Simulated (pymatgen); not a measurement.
# YMn₂O₅: neutron powder diffraction

YMn₂O₅ is orthorhombic, space group Pbam (No. 55). What is shown is a simulation from the crystal structure: neutrons of 2.41 Å, from 0° to 60°, kinematic theory, the atoms at rest. Lines under 1 % of the strongest are left out.

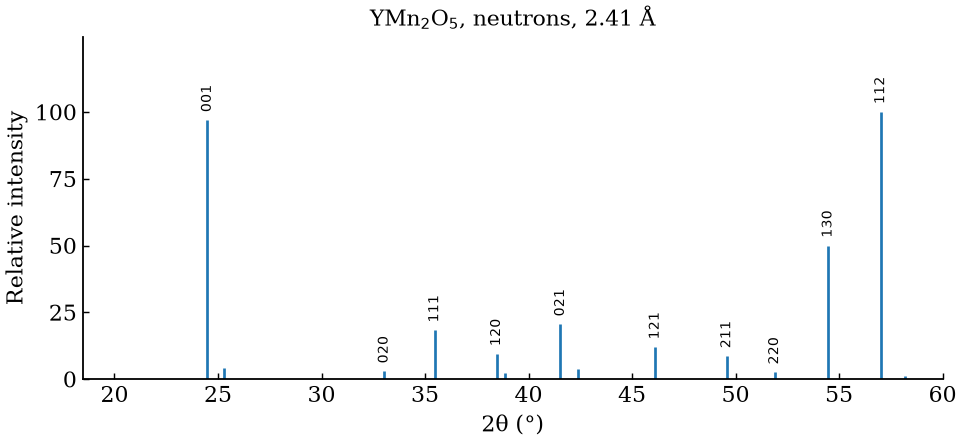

**Which spacing of lattice planes gives the strongest line?** d = λ / (2 sin θ) = 2.4100 / (2 × sin 28.505°) = 2.525 Å; the planes are (112).

**Where would the line at 24.49° stand with neutrons of 1.15 Å?** The spacing stays at 5.682 Å, so sin θ = 1.15 / (2 × 5.682) = 0.1012 and 2θ = 11.6°.

The run (pymatgen, neutron powder pattern, YMn2O5) took 1.4 s on 1 thread of Arm Neoverse V1, shared host.
